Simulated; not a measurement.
# WSi+ (quartet): PBE, BLYP, r2SCAN, B97M-V, PBE0, B3LYP, wB97M-V, B2PLYP over vertical gaps between states, def2-QZVPP

How well do these functionals follow the top wave-function level for WSi+ (quartet) over vertical gaps between states?

The runs use an electronic-structure code, Gaussian basis; def2-QZVPP, all electrons in the functionals, frozen cores in the correlation of double hybrids and RPA.

The runs, in order: PBE, BLYP, r2SCAN, B97M-V, PBE0, B3LYP, wB97M-V, B2PLYP, at charge 1, quartet; charge 1, doublet; charge 1, sextet.

## 1. The geometry

The geometry is a PBE0/def2-TZVP stationary point (not a proven minimum). No spin-orbit coupling is included. Elements past krypton take def2 core potentials.

2 atoms, charge 1, spin multiplicity 4.

Atoms are counted from 1 here; the program's logs count them from 0.

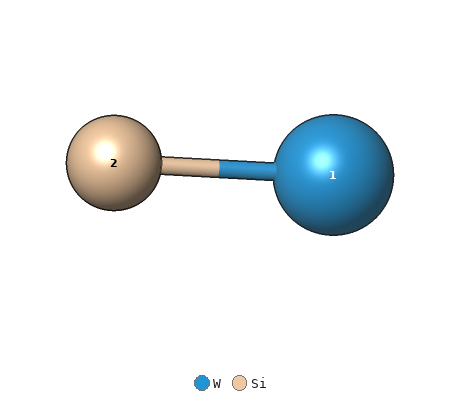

The structure; tungsten blue, silicon light orange; atoms are numbered from 1 in the order of the file.

No dispersion term is added; B97M-V, wB97M-V hold VV10 nonlocal correlation. B3LYP takes the VWN-RPA correlation.

The geometry shown and the zero of energy belong to the point charge 1, quartet. The yardstick, UCCSD(T), and other wave-function levels (R restricted, U unrestricted, valence and pair active spaces) come from earlier runs.

## 2. PBE, charge 1, quartet

in.yaml reads:

```yaml
crystal:
  periodic: [false, false, false]
  atoms:
    - {symbol: W, position_ang: [0.000000, 0.000000, 0.000000]}
    - {symbol: Si, position_ang: [0.000000, 0.000000, 2.358200]}
basis:
  gaussian: {orbitals: "def2-QZVPP.json"}
total_charge: 1
magnetization: {spin_polarized: true, initial_magnetization: 3}
hamiltonian: {xc: {name: PBE}}
output: {orbitals: {seedname: orbitals}}
```

On the command line:

```
dft run in.yaml --threads 2 --pin off --events-out ev --progress --plain --max-ram 24576MiB --backend cuda --devices 0, --max-vram 18GiB
```

Output:

```text
Functional definition: PBE
  name "PBE"
  cite "Perdew, Burke & Ernzerhof, Phys. Rev. Lett. 77, 3865 (1996) doi:10.1103/PhysRevLett.77.3865"
  parent pbe
  parameter kappa = 0.804
  parameter beta = 0.06672455060314922
  exchange = pbe_x(kappa = kappa, mu = beta*pi^2/3)
  correlation = pbe_c(beta = beta)
772 factors; their error is unknown
mean field evaluation 1: about -9671.1509 eV, gradient 5.4e1 eV
mean field evaluation 2: about -9536.4320 eV, gradient 1.1e2 eV
mean field evaluation 4: about -9681.3408 eV, gradient 3.3e1 eV
mean field evaluation 8: about -9688.0823 eV, gradient 3.3e-1 eV
mean field evaluation 16: about -9688.2455 eV, gradient 1.9e0 eV
mean field evaluation 32: about -9601.8819 eV, gradient 4.6e2 eV
mean field evaluation 64: about -9688.2101 eV, gradient 3.4e-3 eV
mean field evaluation 96: about -9677.9832 eV, gradient 4.0e1 eV
mean field evaluation 128: about -9688.2101 eV, gradient 1.4e-2 eV
mean field evaluation 160: about -9688.2101 eV, gradient 2.6e-2 eV
mean field evaluation 192: about -9687.7663 eV, gradient 6.5e0 eV
mean field evaluation 224: about -9688.2101 eV, gradient 1.4e-5 eV
mean field evaluation 256: about -9687.9738 eV, gradient 3.7e-1 eV
mean field evaluation 288: about -9687.8568 eV, gradient 4.8e-1 eV
mean field evaluation 320: about -9687.3573 eV, gradient 8.3e0 eV
mean field evaluation 352: about -9687.9197 eV, gradient 4.4e0 eV
mean field evaluation 384: about -9687.8963 eV, gradient 1.3e0 eV
mean field evaluation 416: about -9688.2194 eV, gradient 1.0e0 eV
mean field -9688.26969119 eV, -356.0373442060 hartree, gradient 9.3e-6 eV, S^2 4.262538; 26 other end points of the search recorded, 0 dependent functions left out
reference -9688.26972759 eV, -356.0373455437 hartree; 15, 12 occupied and 136, 139 virtual orbitals, 772 factors
Total energy: -9688.26972759 eV, -356.0373455437 hartree
```

It took 33 s on 1 × H100 (card shared with other runs) with 2 threads of AMD EPYC 7R13, shared host; peak host memory 0.85 GiB.

From the report: ⟨S²⟩ of the determinant 4.263 (pure quartet: 3.75). The determinant is far from a pure spin state, so its energy mixes those of several spin states (harmless only where they are near-degenerate, as at dissociation).

## 3. PBE, charge 1, doublet

in.yaml: that of step 2 with these lines changed.

```diff
@@ -8,3 +8,3 @@
 total_charge: 1
-magnetization: {spin_polarized: true, initial_magnetization: 3}
+magnetization: {spin_polarized: true, initial_magnetization: 1}
 hamiltonian: {xc: {name: PBE}}
```

Same command.

Output, shortened:

```text
Functional definition: PBE
  name "PBE"
  cite "Perdew, Burke & Ernzerhof, Phys. Rev. Lett. 77, 3865 (1996) doi:10.1103/PhysRevLett.77.3865"
  parent pbe
[...]
772 factors; their error is unknown
[...]
mean field -9687.84673085 eV, -356.0218007003 hartree, gradient 6.5e-6 eV, S^2 2.271870; 32 other end points of the search recorded, 0 dependent functions left out
reference -9687.84676660 eV, -356.0218020141 hartree; 14, 13 occupied and 137, 138 virtual orbitals, 772 factors
Total energy: -9687.84676660 eV, -356.0218020141 hartree
```

It took 40 s on 1 × H100 (card shared with other runs) with 2 threads of AMD EPYC 7R13, shared host; peak host memory 0.86 GiB.

From the report: ⟨S²⟩ of the determinant 2.272 (pure doublet: 0.75). The determinant is far from a pure spin state, so its energy mixes those of several spin states (harmless only where they are near-degenerate, as at dissociation).

From charge 1, quartet: +9.8 kcal/mol.

## 4. PBE, charge 1, sextet

in.yaml: that of step 3 with these lines changed.

```diff
@@ -8,3 +8,3 @@
 total_charge: 1
-magnetization: {spin_polarized: true, initial_magnetization: 1}
+magnetization: {spin_polarized: true, initial_magnetization: 5}
 hamiltonian: {xc: {name: PBE}}
```

Launched as before.

Output:

```text
Functional definition: PBE
  name "PBE"
  cite "Perdew, Burke & Ernzerhof, Phys. Rev. Lett. 77, 3865 (1996) doi:10.1103/PhysRevLett.77.3865"
  parent pbe
  parameter kappa = 0.804
  parameter beta = 0.06672455060314922
  exchange = pbe_x(kappa = kappa, mu = beta*pi^2/3)
  correlation = pbe_c(beta = beta)
772 factors; their error is unknown
mean field evaluation 1: about -9676.6796 eV, gradient 4.4e1 eV
mean field evaluation 2: about -9571.0446 eV, gradient 1.0e2 eV
mean field evaluation 4: about -9685.5034 eV, gradient 2.2e1 eV
mean field evaluation 8: about -9688.8102 eV, gradient 8.4e-2 eV
mean field evaluation 16: about -9688.8058 eV, gradient 4.6e-5 eV
mean field evaluation 32: about -9687.9474 eV, gradient 5.8e0 eV
mean field evaluation 64: about -9688.2872 eV, gradient 6.6e-1 eV
mean field evaluation 96: about -9686.4425 eV, gradient 9.5e-1 eV
mean field -9688.80580043 eV, -356.0570458575 hartree, gradient 1.1e-5 eV, S^2 8.765450; 6 other end points of the search recorded, 0 dependent functions left out
reference -9688.80583916 eV, -356.0570472806 hartree; 16, 11 occupied and 135, 140 virtual orbitals, 772 factors
Total energy: -9688.80583916 eV, -356.0570472806 hartree
```

Wall time 23 s (1 × H100 (card shared with other runs) with 2 threads of AMD EPYC 7R13, shared host); peak host memory 0.8 GiB.

From the report: ⟨S²⟩ of the determinant 8.765 (pure sextet: 8.75).

From charge 1, quartet: -12.4 kcal/mol.

## 5. BLYP, charge 1, quartet

in.yaml: that of step 4 with these lines changed.

```diff
@@ -8,4 +8,3 @@
 total_charge: 1
-magnetization: {spin_polarized: true, initial_magnetization: 5}
-hamiltonian: {xc: {name: PBE}}
-output: {orbitals: {seedname: orbitals}}
+magnetization: {spin_polarized: true, initial_magnetization: 3}
+hamiltonian: {xc: {name: BLYP}}
```

Launched as before.

Output, shortened:

```text
Functional definition: BLYP
  name "BLYP"
  cite "Becke, Phys. Rev. A 38, 3098 (1988) doi:10.1103/PhysRevA.38.3098"
  cite "Lee, Yang & Parr, Phys. Rev. B 37, 785 (1988) doi:10.1103/PhysRevB.37.785"
[...]
772 factors; their error is unknown
[...]
mean field -9691.22297043 eV, -356.1458752164 hartree, gradient 6.7e-6 eV, S^2 4.187511; 8 other end points of the search recorded, 0 dependent functions left out
reference -9691.22322525 eV, -356.1458845808 hartree; 15, 12 occupied and 136, 139 virtual orbitals, 772 factors
Total energy: -9691.22322525 eV, -356.1458845808 hartree
```

It took 39 s on 1 × H100 (card shared with other runs) with 2 threads of AMD EPYC 7R13, shared host; peak host memory 0.86 GiB.

From the report: ⟨S²⟩ of the determinant 4.188 (pure quartet: 3.75).

## 6. BLYP, charge 1, doublet

in.yaml: that of step 5 with these lines changed.

```diff
@@ -8,3 +8,3 @@
 total_charge: 1
-magnetization: {spin_polarized: true, initial_magnetization: 3}
+magnetization: {spin_polarized: true, initial_magnetization: 1}
 hamiltonian: {xc: {name: BLYP}}
```

Same command.

Output, shortened:

```text
Functional definition: BLYP
  name "BLYP"
  cite "Becke, Phys. Rev. A 38, 3098 (1988) doi:10.1103/PhysRevA.38.3098"
  cite "Lee, Yang & Parr, Phys. Rev. B 37, 785 (1988) doi:10.1103/PhysRevB.37.785"
[...]
772 factors; their error is unknown
[...]
mean field -9690.89436170 eV, -356.1337990682 hartree, gradient 8.4e-6 eV, S^2 2.224161; 25 other end points of the search recorded, 0 dependent functions left out
reference -9690.89461563 eV, -356.1338084001 hartree; 14, 13 occupied and 137, 138 virtual orbitals, 772 factors
Total energy: -9690.89461563 eV, -356.1338084001 hartree
```

Run time: 26 s. Hardware: 1 × H100 (card shared with other runs) with 2 threads of AMD EPYC 7R13, shared host; peak host memory 0.86 GiB.

From the report: ⟨S²⟩ of the determinant 2.224 (pure doublet: 0.75). The determinant is far from a pure spin state, so its energy mixes those of several spin states (harmless only where they are near-degenerate, as at dissociation).

From charge 1, quartet: +7.6 kcal/mol.

## 7. BLYP, charge 1, sextet

in.yaml: that of step 6 with these lines changed.

```diff
@@ -8,3 +8,3 @@
 total_charge: 1
-magnetization: {spin_polarized: true, initial_magnetization: 1}
+magnetization: {spin_polarized: true, initial_magnetization: 5}
 hamiltonian: {xc: {name: BLYP}}
```

Same command.

Output, shortened:

```text
Functional definition: BLYP
  name "BLYP"
  cite "Becke, Phys. Rev. A 38, 3098 (1988) doi:10.1103/PhysRevA.38.3098"
  cite "Lee, Yang & Parr, Phys. Rev. B 37, 785 (1988) doi:10.1103/PhysRevB.37.785"
[...]
772 factors; their error is unknown
[...]
mean field -9691.53331724 eV, -356.1572802513 hartree, gradient 1.7e-5 eV, S^2 8.758456; 10 other end points of the search recorded, 0 dependent functions left out
reference -9691.53357422 eV, -356.1572896951 hartree; 16, 11 occupied and 135, 140 virtual orbitals, 772 factors
Total energy: -9691.53357422 eV, -356.1572896951 hartree
```

Run time: 26 s. Hardware: 1 × H100 (card shared with other runs) with 2 threads of AMD EPYC 7R13, shared host; peak host memory 0.82 GiB.

From the report: ⟨S²⟩ of the determinant 8.758 (pure sextet: 8.75).

From charge 1, quartet: -7.2 kcal/mol.

## 8. r2SCAN, charge 1, quartet

in.yaml: that of step 7 with these lines changed.

```diff
@@ -8,3 +8,3 @@
 total_charge: 1
-magnetization: {spin_polarized: true, initial_magnetization: 5}
-hamiltonian: {xc: {name: BLYP}}
+magnetization: {spin_polarized: true, initial_magnetization: 3}
+hamiltonian: {xc: {name: r2SCAN}}
```

The command is unchanged.

Output, shortened:

```text
Functional definition: r2SCAN
  name "r2SCAN"
  cite "Furness, Kaplan, Ning, Perdew & Sun, J. Phys. Chem. Lett. 11, 8208 (2020) doi:10.1021/acs.jpclett.0c02405"
  cite "Furness, Kaplan, Ning, Perdew & Sun, J. Phys. Chem. Lett. 11, 9248 (2020) doi:10.1021/acs.jpclett.0c03077"
  parent r2scan
[...]
772 factors; their error is unknown
[...]
mean field -9691.39777593 eV, -356.1522992001 hartree, gradient 2.3e-6 eV, S^2 4.433599; 26 other end points of the search recorded, 0 dependent functions left out
reference -9691.39779069 eV, -356.1522997425 hartree; 15, 12 occupied and 136, 139 virtual orbitals, 772 factors
Total energy: -9691.39779069 eV, -356.1522997425 hartree
```

It took 53 s on 1 × H100 (card shared with other runs) with 2 threads of AMD EPYC 7R13, shared host; peak host memory 0.86 GiB.

From the report: ⟨S²⟩ of the determinant 4.434 (pure quartet: 3.75). The determinant is far from a pure spin state, so its energy mixes those of several spin states (harmless only where they are near-degenerate, as at dissociation).

## 9. r2SCAN, charge 1, doublet

in.yaml: that of step 8 with these lines changed.

```diff
@@ -8,3 +8,3 @@
 total_charge: 1
-magnetization: {spin_polarized: true, initial_magnetization: 3}
+magnetization: {spin_polarized: true, initial_magnetization: 1}
 hamiltonian: {xc: {name: r2SCAN}}
```

Same command.

Output, shortened:

```text
Functional definition: r2SCAN
  name "r2SCAN"
  cite "Furness, Kaplan, Ning, Perdew & Sun, J. Phys. Chem. Lett. 11, 8208 (2020) doi:10.1021/acs.jpclett.0c02405"
  cite "Furness, Kaplan, Ning, Perdew & Sun, J. Phys. Chem. Lett. 11, 9248 (2020) doi:10.1021/acs.jpclett.0c03077"
  parent r2scan
[...]
772 factors; their error is unknown
[...]
mean field -9690.99977498 eV, -356.1376729350 hartree, gradient 5.2e-6 eV, S^2 2.455203; 34 other end points of the search recorded, 0 dependent functions left out
reference -9690.99978976 eV, -356.1376734782 hartree; 14, 13 occupied and 137, 138 virtual orbitals, 772 factors
Total energy: -9690.99978976 eV, -356.1376734782 hartree
```

Run time: 80 s. Hardware: 1 × H100 (card shared with other runs) with 2 threads of AMD EPYC 7R13, shared host; peak host memory 0.87 GiB.

From the report: ⟨S²⟩ of the determinant 2.455 (pure doublet: 0.75). The determinant is far from a pure spin state, so its energy mixes those of several spin states (harmless only where they are near-degenerate, as at dissociation).

From charge 1, quartet: +9.2 kcal/mol.

## 10. r2SCAN, charge 1, sextet

in.yaml: that of step 9 with these lines changed.

```diff
@@ -8,3 +8,3 @@
 total_charge: 1
-magnetization: {spin_polarized: true, initial_magnetization: 1}
+magnetization: {spin_polarized: true, initial_magnetization: 5}
 hamiltonian: {xc: {name: r2SCAN}}
```

The command is unchanged.

Output, shortened:

```text
Functional definition: r2SCAN
  name "r2SCAN"
  cite "Furness, Kaplan, Ning, Perdew & Sun, J. Phys. Chem. Lett. 11, 8208 (2020) doi:10.1021/acs.jpclett.0c02405"
  cite "Furness, Kaplan, Ning, Perdew & Sun, J. Phys. Chem. Lett. 11, 9248 (2020) doi:10.1021/acs.jpclett.0c03077"
  parent r2scan
[...]
772 factors; their error is unknown
[...]
mean field -9691.99423465 eV, -356.1742186536 hartree, gradient 6.2e-6 eV, S^2 8.777826; 5 other end points of the search recorded, 0 dependent functions left out
reference -9691.99424943 eV, -356.1742191968 hartree; 16, 11 occupied and 135, 140 virtual orbitals, 772 factors
Total energy: -9691.99424943 eV, -356.1742191968 hartree
```

Run time: 18 s. Hardware: 1 × H100 (card shared with other runs) with 2 threads of AMD EPYC 7R13, shared host; peak host memory 0.85 GiB.

From the report: ⟨S²⟩ of the determinant 8.778 (pure sextet: 8.75).

From charge 1, quartet: -13.8 kcal/mol.

## 11. B97M-V, charge 1, quartet

in.yaml: that of step 10 with these lines changed.

```diff
@@ -8,3 +8,3 @@
 total_charge: 1
-magnetization: {spin_polarized: true, initial_magnetization: 5}
-hamiltonian: {xc: {name: r2SCAN}}
+magnetization: {spin_polarized: true, initial_magnetization: 3}
+hamiltonian: {xc: {name: B97M-V}}
```

Launched as before.

Output, shortened:

```text
Functional definition: B97M-V
  name "B97M-V"
  cite "Mardirossian & Head-Gordon, J. Chem. Phys. 142, 074111 (2015) doi:10.1063/1.4907719"
  cite "Becke, J. Chem. Phys. 107, 8554 (1997) doi:10.1063/1.475007"
  cite "Vydrov & Van Voorhis, J. Chem. Phys. 133, 244103 (2010) doi:10.1063/1.3521275"
  # Of w^i u^j: cxij and so on, Table III.
[...]
  gx(w, u) = cx00 + cx01*u + cx02*u^2 + (cx10 + cx11*u)*w
  gss(w, u) = css00 + css02*u^2 + css10*w + (css32*w^3 + css42*w^4)*u^2
  gos(w, u) = cos00 + cos01*u + cos03*u^3 + cos10*w + cos32*w^3*u^2
[...]
      + integral(e_c_pw_mod_opposite_spin*gos(b97_w_opposite, b97_u_opposite)) + vv10(b, c)
772 factors; their error is unknown
[...]
mean field -9688.90227055 eV, -356.0605910688 hartree, gradient 1.3e-5 eV, S^2 4.098759; 12 other end points of the search recorded, 0 dependent functions left out
reference -9688.90232500 eV, -356.0605930698 hartree; 15, 12 occupied and 136, 139 virtual orbitals, 772 factors
Total energy: -9688.90232500 eV, -356.0605930698 hartree
```

Run time: 28 s. Hardware: 1 × H100 (card shared with other runs) with 2 threads of AMD EPYC 7R13, shared host; peak host memory 0.96 GiB.

From the report: ⟨S²⟩ of the determinant 4.099 (pure quartet: 3.75).

## 12. B97M-V, charge 1, doublet

in.yaml: that of step 11 with these lines changed.

```diff
@@ -8,3 +8,3 @@
 total_charge: 1
-magnetization: {spin_polarized: true, initial_magnetization: 3}
+magnetization: {spin_polarized: true, initial_magnetization: 1}
 hamiltonian: {xc: {name: B97M-V}}
```

Same command.

Output, shortened:

```text
Functional definition: B97M-V
  name "B97M-V"
  cite "Mardirossian & Head-Gordon, J. Chem. Phys. 142, 074111 (2015) doi:10.1063/1.4907719"
  cite "Becke, J. Chem. Phys. 107, 8554 (1997) doi:10.1063/1.475007"
  cite "Vydrov & Van Voorhis, J. Chem. Phys. 133, 244103 (2010) doi:10.1063/1.3521275"
  # Of w^i u^j: cxij and so on, Table III.
[...]
  gx(w, u) = cx00 + cx01*u + cx02*u^2 + (cx10 + cx11*u)*w
  gss(w, u) = css00 + css02*u^2 + css10*w + (css32*w^3 + css42*w^4)*u^2
  gos(w, u) = cos00 + cos01*u + cos03*u^3 + cos10*w + cos32*w^3*u^2
[...]
      + integral(e_c_pw_mod_opposite_spin*gos(b97_w_opposite, b97_u_opposite)) + vv10(b, c)
772 factors; their error is unknown
[...]
mean field -9688.36308007 eV, -356.0407761841 hartree, gradient 1.7e-6 eV, S^2 2.327153; 23 other end points of the search recorded, 0 dependent functions left out
reference -9688.36313526 eV, -356.0407782124 hartree; 14, 13 occupied and 137, 138 virtual orbitals, 772 factors
Total energy: -9688.36313526 eV, -356.0407782124 hartree
```

Wall time 83 s (1 × H100 (card shared with other runs) with 2 threads of AMD EPYC 7R13, shared host); peak host memory 0.96 GiB.

From the report: ⟨S²⟩ of the determinant 2.327 (pure doublet: 0.75). The determinant is far from a pure spin state, so its energy mixes those of several spin states (harmless only where they are near-degenerate, as at dissociation).

From charge 1, quartet: +12.4 kcal/mol.

## 13. B97M-V, charge 1, sextet

in.yaml: that of step 12 with these lines changed.

```diff
@@ -8,3 +8,3 @@
 total_charge: 1
-magnetization: {spin_polarized: true, initial_magnetization: 1}
+magnetization: {spin_polarized: true, initial_magnetization: 5}
 hamiltonian: {xc: {name: B97M-V}}
```

The command is unchanged.

Output, shortened:

```text
Functional definition: B97M-V
  name "B97M-V"
  cite "Mardirossian & Head-Gordon, J. Chem. Phys. 142, 074111 (2015) doi:10.1063/1.4907719"
  cite "Becke, J. Chem. Phys. 107, 8554 (1997) doi:10.1063/1.475007"
  cite "Vydrov & Van Voorhis, J. Chem. Phys. 133, 244103 (2010) doi:10.1063/1.3521275"
  # Of w^i u^j: cxij and so on, Table III.
[...]
  gx(w, u) = cx00 + cx01*u + cx02*u^2 + (cx10 + cx11*u)*w
  gss(w, u) = css00 + css02*u^2 + css10*w + (css32*w^3 + css42*w^4)*u^2
  gos(w, u) = cos00 + cos01*u + cos03*u^3 + cos10*w + cos32*w^3*u^2
[...]
      + integral(e_c_pw_mod_opposite_spin*gos(b97_w_opposite, b97_u_opposite)) + vv10(b, c)
772 factors; their error is unknown
[...]
mean field -9689.60663577 eV, -356.0864760132 hartree, gradient 8.7e-6 eV, S^2 8.774486; 5 other end points of the search recorded, 0 dependent functions left out
reference -9689.60669318 eV, -356.0864781232 hartree; 16, 11 occupied and 135, 140 virtual orbitals, 772 factors
Total energy: -9689.60669318 eV, -356.0864781232 hartree
```

It took 23 s on 1 × H100 (card shared with other runs) with 2 threads of AMD EPYC 7R13, shared host; peak host memory 0.93 GiB.

From the report: ⟨S²⟩ of the determinant 8.774 (pure sextet: 8.75).

From charge 1, quartet: -16.2 kcal/mol.

## 14. PBE0, charge 1, quartet

in.yaml: that of step 13 with these lines changed.

```diff
@@ -8,3 +8,4 @@
 total_charge: 1
-magnetization: {spin_polarized: true, initial_magnetization: 5}
-hamiltonian: {xc: {name: B97M-V}}
+magnetization: {spin_polarized: true, initial_magnetization: 3}
+hamiltonian: {xc: {name: PBE0}}
+output: {orbitals: {seedname: orbitals}}
```

Launched as before.

Output, shortened:

```text
Functional definition: PBE0
  name "PBE0"
  cite "Adamo & Barone, J. Chem. Phys. 110, 6158 (1999) doi:10.1063/1.478522"
  cite "Perdew, Burke & Ernzerhof, Phys. Rev. Lett. 77, 3865 (1996) doi:10.1103/PhysRevLett.77.3865"
  parent pbe
[...]
847 factors; their error is unknown
[...]
mean field -9687.49980804 eV, -356.0090515222 hartree, gradient 2.2e-6 eV, S^2 4.315042; 21 other end points of the search recorded, 0 dependent functions left out
reference -9687.49983542 eV, -356.0090525285 hartree; 15, 12 occupied and 136, 139 virtual orbitals, 847 factors
Total energy: -9687.49983542 eV, -356.0090525285 hartree
```

Wall time 17 s (1 × H100 (card shared with other runs) with 2 threads of AMD EPYC 7R13, shared host); peak host memory 0.85 GiB.

From the report: ⟨S²⟩ of the determinant 4.315 (pure quartet: 3.75). The determinant is far from a pure spin state, so its energy mixes those of several spin states (harmless only where they are near-degenerate, as at dissociation).

## 15. PBE0, charge 1, doublet

in.yaml: that of step 14 with these lines changed.

```diff
@@ -8,3 +8,3 @@
 total_charge: 1
-magnetization: {spin_polarized: true, initial_magnetization: 3}
+magnetization: {spin_polarized: true, initial_magnetization: 1}
 hamiltonian: {xc: {name: PBE0}}
```

Launched as before.

Output, shortened:

```text
Functional definition: PBE0
  name "PBE0"
  cite "Adamo & Barone, J. Chem. Phys. 110, 6158 (1999) doi:10.1063/1.478522"
  cite "Perdew, Burke & Ernzerhof, Phys. Rev. Lett. 77, 3865 (1996) doi:10.1103/PhysRevLett.77.3865"
  parent pbe
[...]
847 factors; their error is unknown
[...]
mean field -9686.99385742 eV, -355.9904581801 hartree, gradient 2.1e-6 eV, S^2 2.416705; 30 other end points of the search recorded, 0 dependent functions left out
reference -9686.99388515 eV, -355.9904591991 hartree; 14, 13 occupied and 137, 138 virtual orbitals, 847 factors
Total energy: -9686.99388515 eV, -355.9904591991 hartree
```

It took 33 s on 1 × H100 (card shared with other runs) with 2 threads of AMD EPYC 7R13, shared host; peak host memory 0.85 GiB.

From the report: ⟨S²⟩ of the determinant 2.417 (pure doublet: 0.75). The determinant is far from a pure spin state, so its energy mixes those of several spin states (harmless only where they are near-degenerate, as at dissociation).

From charge 1, quartet: +11.7 kcal/mol.

(Part 1 of 2 ends here.)
